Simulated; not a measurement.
# Valence band of 1T-MgI₂ bilayer at several photon energies

1T-MgI₂ bilayer, a = 4.140 Å in the plane. A PBEsol calculation by the program (a plane-wave cutoff of 420 eV and 6 × 6 × 1 k-points). Each shell's density of states is weighted with its atomic cross section and its angular factor (linearly polarised light, analyser at 0°) and broadened (Gaussian of 0.45 eV, Lorentzian of 0.1 eV growing by 0.08 eV per eV of depth). Atoms further below the surface count less.

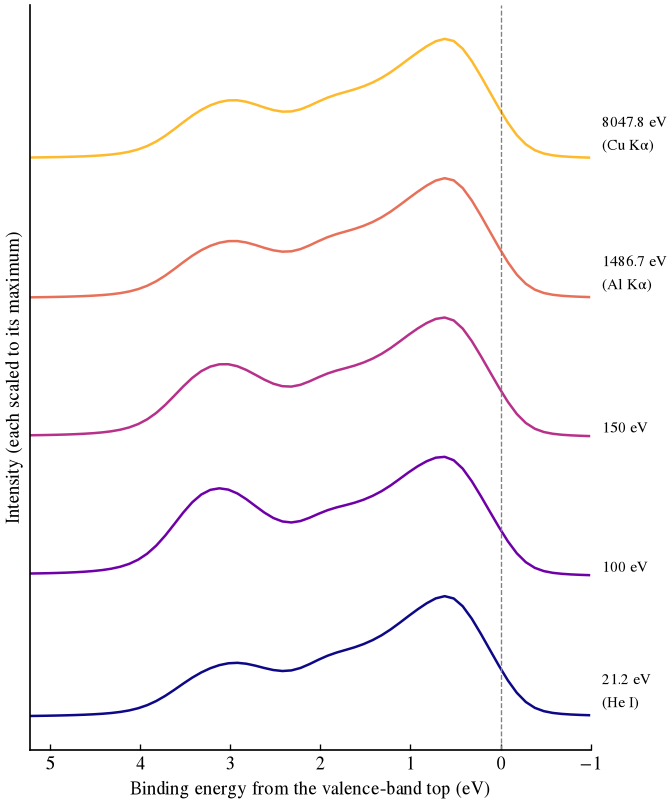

Shares of the plotted intensity:

| photon energy | I 5p (%) | Mg 3s (%) | I 5s (%) |
| --- | --- | --- | --- |
| 21.2 eV (He I) | 100 | 0 | 0 |
| 100 eV | 79 | 12 | 6 |
| 150 eV | 86 | 7 | 5 |
| 1486.7 eV (Al Kα) | 97 | 1 | 2 |
| 8047.8 eV (Cu Kα) | 96 | 1 | 4 |

The strongest peak in the plot stays near 0.6 eV at every photon energy. Another strong line lies outside the plot: I 5s at 11.3 eV (with 100, 150, 1486.7 and 8047.8 eV photons).

Measured spectra hold satellites and a background too, and their peaks are shifted by self-energy effects. Spin–orbit coupling is left out; with I it would split and shift some states.

Run time: 8.9 s on 4 threads of Intel Xeon Platinum 8488C (Sapphire Rapids), shared host (SCF, states at listed k-points, fields at the nuclei and DOS, PBEsol, MgI2, 6 atoms, k-mesh 6×6×1, cutoff 420 eV).
